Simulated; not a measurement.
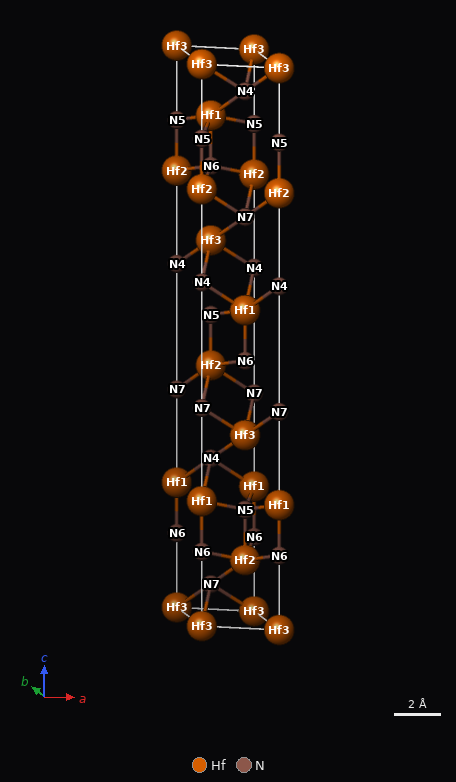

Fig. 1: The structure (ball-and-stick view of the cell 3 times as large as that of the calculation, set on its symmetry axes, seen slightly off an axis; atoms are numbered from 1 in the order of the input). Near neighbours in the crystal (not all of them lie inside the picture): Hf has 7 N at 2.06 to 2.45 Å; Hf has 6 N at 2.43 Å; N has 6 Hf at 2.43 to 2.45 Å; N has 4 Hf at 2.06 to 2.28 Å.

# Two runs on Hf3N4

System: Hf3N4 (7 atoms in the cell).
Method of the first run: DFT LDA, scalar-relativistic, plane waves, PAW, PAW set soft_1, no spin polarisation.

The structure derives from a Materials Project entry. Text and figures count atoms from 1; the logs count them from 0 in places.

## The input, the first run
```yaml
crystal:
  lattice:
    - [1.7237181445, 0.9951891347, 8.4448432298]
    - [-1.7237181445, 0.9951891347, 8.4448432298]
    - [0.0, -1.9903782695, 8.4448432298]
  atoms:
    - { symbol: Hf, position: [0.2224196843, 0.2224196843, 0.2224196843] }
    - { symbol: Hf, position: [0.7775803157, 0.7775803157, 0.7775803157] }
    - { symbol: Hf, position: [0.0, 0.0, 0.0] }
    - { symbol: "N", position: [0.611830886, 0.611830886, 0.611830886] }
    - { symbol: "N", position: [0.8675508447, 0.8675508447, 0.8675508447] }
    - { symbol: "N", position: [0.1324491553, 0.1324491553, 0.1324491553] }
    - { symbol: "N", position: [0.388169114, 0.388169114, 0.388169114] }
basis:
  ecutwfc: 520.0
kpoints:
  mp_grid: { grid: [9, 9, 9] }
hamiltonian:
  xc: lda
  pseudopotentials: { kind: paw, paw: { folder: soft_1 } }
scf:
  occupations: { method: gaussian, width: 0.05 }
output:
  forces: true
  stress: true
  eigenvalues: true
```

Command:
```bash
dft run input.yaml --threads 2 --pin off --max-ram 4096MiB --backend cpu --events-out ev --progress --plain --runs-dir out
```

Hardware: 2 threads of Arm Neoverse N1, 98 GiB of memory available, shared host.

## Output, shortened to warnings, some set-up lines, iterations and results (the first run)
```
Warning: [file] the record states the generating functional pbe (its physics header spells it `PBE`), which answers neither for hamiltonian.xc's functional nor for the lda family's — results may be inconsistent (PPs are generated against a specific XC)
Warning: [file] the record states the generating functional pbe (its physics header spells it `PBE`), which answers neither for hamiltonian.xc's functional nor for the lda family's — results may be inconsistent (PPs are generated against a specific XC)
Basis set: ecut = 520 eV, 2347 PW (Γ), FFT grids on a1−a3, a2−a3, a3
Symmetry: 12 space group operations
k-points: 85 of 729
Initial density: superposition of atomic densities (chi_scale 0.1, normalization cell, long waves kept (reshape's long-wave potential 0.50 eV rms))
[...]
SCF iter   1: F=—  HF=-47939.905111 eV  |F-HF|=—  |Δ(HF+E_count)|=         —  Δρ=7.61e-2  dr2=5.19e0  ethr=3.10e-3  ⟨swp⟩=5.6  Hψ=14939  notcnv=0  defer=66
SCF iter   2: F=—  HF=-47938.868951 eV  |F-HF|=—  |Δ(HF+E_count)|=    1.04e0  Δρ=3.68e-2  dr2=1.03e0  ethr=3.10e-3  ⟨swp⟩=2.0  Hψ=7828  notcnv=0  defer=340
SCF iter   3: F=—  HF=-47938.616566 eV  |F-HF|=—  |Δ(HF+E_count)|=   2.52e-1  Δρ=1.01e-2  dr2=7.83e-2  ethr=1.05e-3  ⟨swp⟩=2.1  Hψ=7146  notcnv=0  defer=340
SCF iter   4: F=—  HF=-47938.607388 eV  |F-HF|=—  |Δ(HF+E_count)|=   9.18e-3  Δρ=4.81e-3  dr2=1.69e-2  ethr=7.99e-5  ⟨swp⟩=2.2  Hψ=10133  notcnv=0  defer=323
SCF iter   5: F=—  HF=-47938.589798 eV  |F-HF|=—  |Δ(HF+E_count)|=   1.76e-2  Δρ=1.76e-3  dr2=2.70e-3  ethr=1.73e-5  ⟨swp⟩=2.0  Hψ=9185  notcnv=0  defer=238
SCF iter   6: F=—  HF=-47938.589546 eV  |F-HF|=—  |Δ(HF+E_count)|=   2.52e-4  Δρ=3.61e-4  dr2=1.48e-4  ethr=2.75e-6  ⟨swp⟩=2.0  Hψ=8498  notcnv=0  defer=238
SCF iter   7: F=—  HF=-47938.589565 eV  |F-HF|=—  |Δ(HF+E_count)|=   1.95e-5  Δρ=2.16e-4  dr2=3.43e-5  ethr=1.52e-7  ⟨swp⟩=2.0  Hψ=8855  notcnv=0  defer=238
SCF iter   8: F=—  HF=-47938.589523 eV  |F-HF|=—  |Δ(HF+E_count)|=   4.26e-5  Δρ=6.13e-5  dr2=3.44e-6  ethr=3.50e-8  ⟨swp⟩=2.0  Hψ=8899  notcnv=0  defer=238
SCF iter   9: F=—  HF=-47938.589519 eV  |F-HF|=—  |Δ(HF+E_count)|=   4.11e-6  Δρ=2.03e-5  dr2=4.55e-7  ethr=3.51e-9  ⟨swp⟩=2.0  Hψ=8757  notcnv=0  defer=238
SCF iter  10: F=—  HF=-47938.589519 eV  |F-HF|=—  |Δ(HF+E_count)|=   3.89e-9  Δρ=5.45e-6  dr2=2.76e-8  ethr=1.02e-10  ⟨swp⟩=10.0  Hψ=23754  notcnv=0
SCF iter  11: F=-47938.589519 eV  HF=-47938.589519 eV  |F-HF|=3.35e-10  |Δ(HF+E_count)|=   9.55e-9  Δρ=1.74e-6  dr2=1.76e-9  ethr=2.82e-11  ⟨swp⟩=4.3  Hψ=18120  notcnv=0
SCF 1 converged in 11 iterations: F = -47938.589519 eV  dr2 = 1.76e-9
SCF converged after 11 iterations
Free energy (F): -47938.589519 eV
Harris-Foulkes:  -47938.589519 eV  (|F-HF|=3.35e-10)
Internal energy: -47938.589411 eV  (E = F + TS)
E sigma→0 (E₀):  -47938.589465 eV
Entropy (-TS):   -0.000108 eV (-0.015 meV/atom)
Fermi energy:    16.574818 eV
--- Per-component energies (eV) ---
  E_band       = 15.907687
  E_kinetic    = 1721.871383
  E_local      = -19846.975829  (includes V_loc(G=0)·N_el)
  E_nonlocal   = 372.202775
  E_hartree    = 9558.680499
  E_xc         = -1024.947263
  E_vxc        = -1060.235835  (∫ρ·V_xc dr)
  E_paw        = -22840.269238  (= ΣΔE_a)
  E_vpaw       = -288.316237  (= ΣTr[D̂ρ^β])
  E_aug_tail   = 0.000059  (compensation charges beyond the density's cutoff)
  E_ewald      = -15886.843238
  E_core_change = 7.691440  (= ΣΔE_core)
  E_smearing   = -0.000108  (= −TS)
  E_closure    = 0.000000  (closes the sum)
  Σ components = -47938.589519   (vs F -47938.589519, Δ=0.00e0)
--- Forces (eV/Å), atoms counted from 1 ---
  atom   1  Hf     0.00000000     0.00000000    -1.54193176
  atom   2  Hf     0.00000000    -0.00000000     1.54193176
  atom   3  Hf    -0.00000000    -0.00000000     0.00000000
  atom   4  N      0.00000000    -0.00000000     3.60098998
  atom   5  N      0.00000000     0.00000000    -0.08883316
  atom   6  N      0.00000000    -0.00000000     0.08883316
  atom   7  N      0.00000000     0.00000000    -3.60098998
  max |Σ_I F_I| component: 1.85e-17 eV/Å
--- Stress (GPa, compression-positive) ---
      -18.168803       0.000000       0.000000
        0.000000     -18.168803       0.000000
        0.000000       0.000000     -18.400601
  P = ⅓ Tr σ = -18.2461 GPa (-182.461 kbar)
```

The input of the second run differs as follows (lines with − go, lines with + come):
```diff
-    - { symbol: "N", position: [0.611830886, 0.611830886, 0.611830886] }
+    - { symbol: "N", position: [0.6167108446, 0.6167108446, 0.6167108446] }
-    - { symbol: "N", position: [0.388169114, 0.388169114, 0.388169114] }
+    - { symbol: "N", position: [0.3832891554, 0.3832891554, 0.3832891554] }
-  ecutwfc: 520.0
+  xc_grid: 3
```

Predict how the results change.

With the same functional and potentials, the second run lies 99.3 meV per atom lower (other lines of the input change too). The gap on the mesh goes from 0.07 to 0.39 eV. The pressure goes from −18.25 to −18.67 GPa. The largest force goes from 3.601 to 2.112 eV/Å. The SCF takes 10 iterations against 11. The plane waves at Γ go from 2347 to 1709. On the same kind of shared host the second run took about 0.62 times as long.

## Output, shortened to warnings, some set-up lines, iterations and results (the second run)
```
Warning: [file] the record states the generating functional pbe (its physics header spells it `PBE`), which answers neither for hamiltonian.xc's functional nor for the lda family's — results may be inconsistent (PPs are generated against a specific XC)
Warning: [file] the record states the generating functional pbe (its physics header spells it `PBE`), which answers neither for hamiltonian.xc's functional nor for the lda family's — results may be inconsistent (PPs are generated against a specific XC)
Basis set: ecut = 420 eV, 1709 PW (Γ), FFT grids on a1−a3, a2−a3, a3, exchange–correlation on 72×72×180 points (27 copies of the dense FFT grid, shifted against one another)
Symmetry: 12 space group operations
k-points: 85 of 729
Initial density: superposition of atomic densities (chi_scale 0.1, normalization cell, long waves kept (reshape's long-wave potential 0.37 eV rms))
[...]
SCF iter   1: F=—  HF=-47940.662751 eV  |F-HF|=—  |Δ(HF+E_count)|=         —  Δρ=7.65e-2  dr2=5.25e0  ethr=3.10e-3  ⟨swp⟩=4.5  Hψ=14469  notcnv=0  defer=25
SCF iter   2: F=—  HF=-47939.503413 eV  |F-HF|=—  |Δ(HF+E_count)|=    1.16e0  Δρ=3.76e-2  dr2=7.27e-1  ethr=3.10e-3  ⟨swp⟩=2.1  Hψ=9025  notcnv=0  defer=284
SCF iter   3: F=—  HF=-47939.344918 eV  |F-HF|=—  |Δ(HF+E_count)|=   1.58e-1  Δρ=1.88e-2  dr2=2.17e-1  ethr=7.41e-4  ⟨swp⟩=2.0  Hψ=5488  notcnv=0  defer=284
SCF iter   4: F=—  HF=-47939.287834 eV  |F-HF|=—  |Δ(HF+E_count)|=   5.71e-2  Δρ=2.41e-3  dr2=5.41e-3  ethr=2.22e-4  ⟨swp⟩=3.0  Hψ=9167  notcnv=0  defer=284
SCF iter   5: F=—  HF=-47939.285476 eV  |F-HF|=—  |Δ(HF+E_count)|=   2.36e-3  Δρ=2.04e-3  dr2=2.72e-3  ethr=5.52e-6  ⟨swp⟩=2.2  Hψ=8998  notcnv=0  defer=199
SCF iter   6: F=—  HF=-47939.284478 eV  |F-HF|=—  |Δ(HF+E_count)|=   9.98e-4  Δρ=7.14e-4  dr2=4.91e-4  ethr=2.77e-6  ⟨swp⟩=3.0  Hψ=9986  notcnv=0  defer=199
SCF iter   7: F=—  HF=-47939.284406 eV  |F-HF|=—  |Δ(HF+E_count)|=   7.20e-5  Δρ=2.17e-4  dr2=4.85e-5  ethr=5.01e-7  ⟨swp⟩=3.0  Hψ=9112  notcnv=0  defer=199
SCF iter   8: F=—  HF=-47939.284389 eV  |F-HF|=—  |Δ(HF+E_count)|=   1.72e-5  Δρ=7.98e-5  dr2=5.50e-6  ethr=4.95e-8  ⟨swp⟩=2.1  Hψ=8866  notcnv=0  defer=199
SCF iter   9: F=—  HF=-47939.284383 eV  |F-HF|=—  |Δ(HF+E_count)|=   6.09e-6  Δρ=2.04e-5  dr2=3.61e-7  ethr=5.61e-9  ⟨swp⟩=3.1  Hψ=9475  notcnv=0  defer=199
SCF iter  10: F=-47939.284383 eV  HF=-47939.284383 eV  |F-HF|=9.74e-9  |Δ(HF+E_count)|=   1.53e-7  Δρ=8.15e-6  dr2=5.38e-8  ethr=1.02e-10  ⟨swp⟩=10.8  Hψ=25483  notcnv=0
SCF 1 converged in 10 iterations: F = -47939.284383 eV  dr2 = 5.38e-8
SCF converged after 10 iterations
Free energy (F): -47939.284383 eV
Harris-Foulkes:  -47939.284383 eV  (|F-HF|=9.74e-9)
Internal energy: -47939.284383 eV  (E = F + TS)
E sigma→0 (E₀):  -47939.284383 eV
Fermi energy:    16.810718 eV
--- Per-component energies (eV) ---
  E_band       = 14.039605
  E_kinetic    = 1722.767938
  E_local      = -19833.031410  (includes V_loc(G=0)·N_el)
  E_nonlocal   = 371.129633
  E_hartree    = 9550.606180
  E_xc         = -1025.224979
  E_vxc        = -1060.601915  (∫ρ·V_xc dr)
  E_paw        = -22839.879523  (= ΣΔE_a)
  E_vpaw       = -287.438130  (= ΣTr[D̂ρ^β])
  E_aug_tail   = 0.003545  (compensation charges beyond the density's cutoff)
  E_ewald      = -15893.347207
  E_core_change = 7.691440  (= ΣΔE_core)
  E_smearing   = -0.000000  (= −TS)
  E_closure    = 0.000000  (closes the sum)
  Σ components = -47939.284383   (vs F -47939.284383, Δ=0.00e0)
--- Forces (eV/Å), atoms counted from 1 ---
  atom   1  Hf     0.00000000     0.00000000    -1.19031416
  atom   2  Hf     0.00000000    -0.00000000     1.19031416
  atom   3  Hf     0.00000000     0.00000000    -0.00000000
  atom   4  N      0.00000000    -0.00000000     2.11187425
  atom   5  N      0.00000000    -0.00000000     0.12004255
  atom   6  N      0.00000000     0.00000000    -0.12004255
  atom   7  N      0.00000000     0.00000000    -2.11187425
  max |Σ_I F_I| component: 4.44e-16 eV/Å
--- Stress (GPa, compression-positive) ---
      -19.824299       0.000000       0.000000
        0.000000     -19.824299      -0.000000
        0.000000      -0.000000     -16.369818
  P = ⅓ Tr σ = -18.6728 GPa (-186.728 kbar)
```

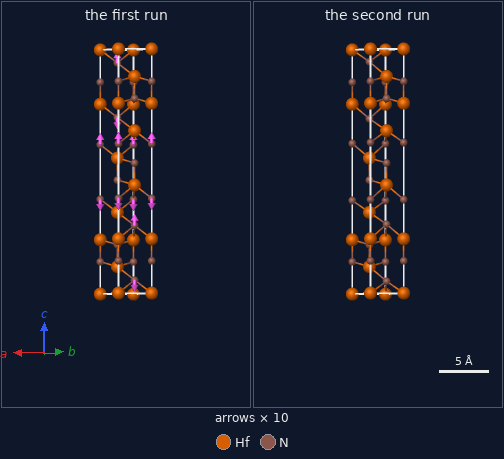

Fig. 2: The two input geometries at one scale (ball-and-stick view of the cell 3 times as large as that of the calculation, set on its symmetry axes, seen at an oblique angle). The pink arrows on the first give the shifts of the atoms relative to the cell, magnified 10 times. The largest moves, 0.12 Å, are those of N atoms. Hf stays in place. The cell doesn't change. Among the contacts that change: Hf–N 2.445 → 2.519 Å, Hf–N 2.427 → 2.359 Å.

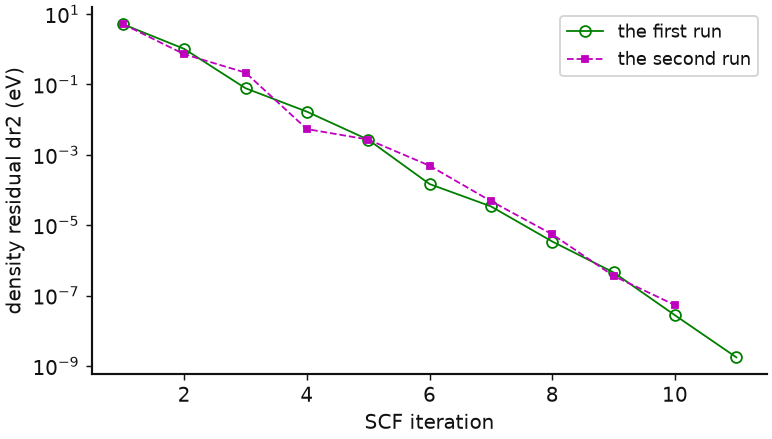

Fig. 3: Convergence of the two runs: density residual dr2 against the SCF iteration. The first run takes 11 iterations in all, and the second run takes 10.

## The two runs side by side

```csv
quantity,the first run,the second run
outcome,converged,converged
free energy per atom (eV),−6848.3699,−6848.4692
gap on the mesh (eV),0.07,0.39
pressure (GPa),−18.25,−18.67
largest force (eV/Å),3.601,2.112
SCF iterations,11,10
irreducible k-points,85,85
plane waves at Γ,2347,1709
wall time (shared host),42 s,26 s
```

For both runs: Warnings: the PAW datasets were made with another functional. Spin–orbit coupling is left out, which matters for Hf. For the first run: The cell is under a tension of 18.2 GPa at this level, so it is not at its equilibrium volume. For the second run: The cell is under a tension of 18.7 GPa at this level, so it is not at its equilibrium volume.
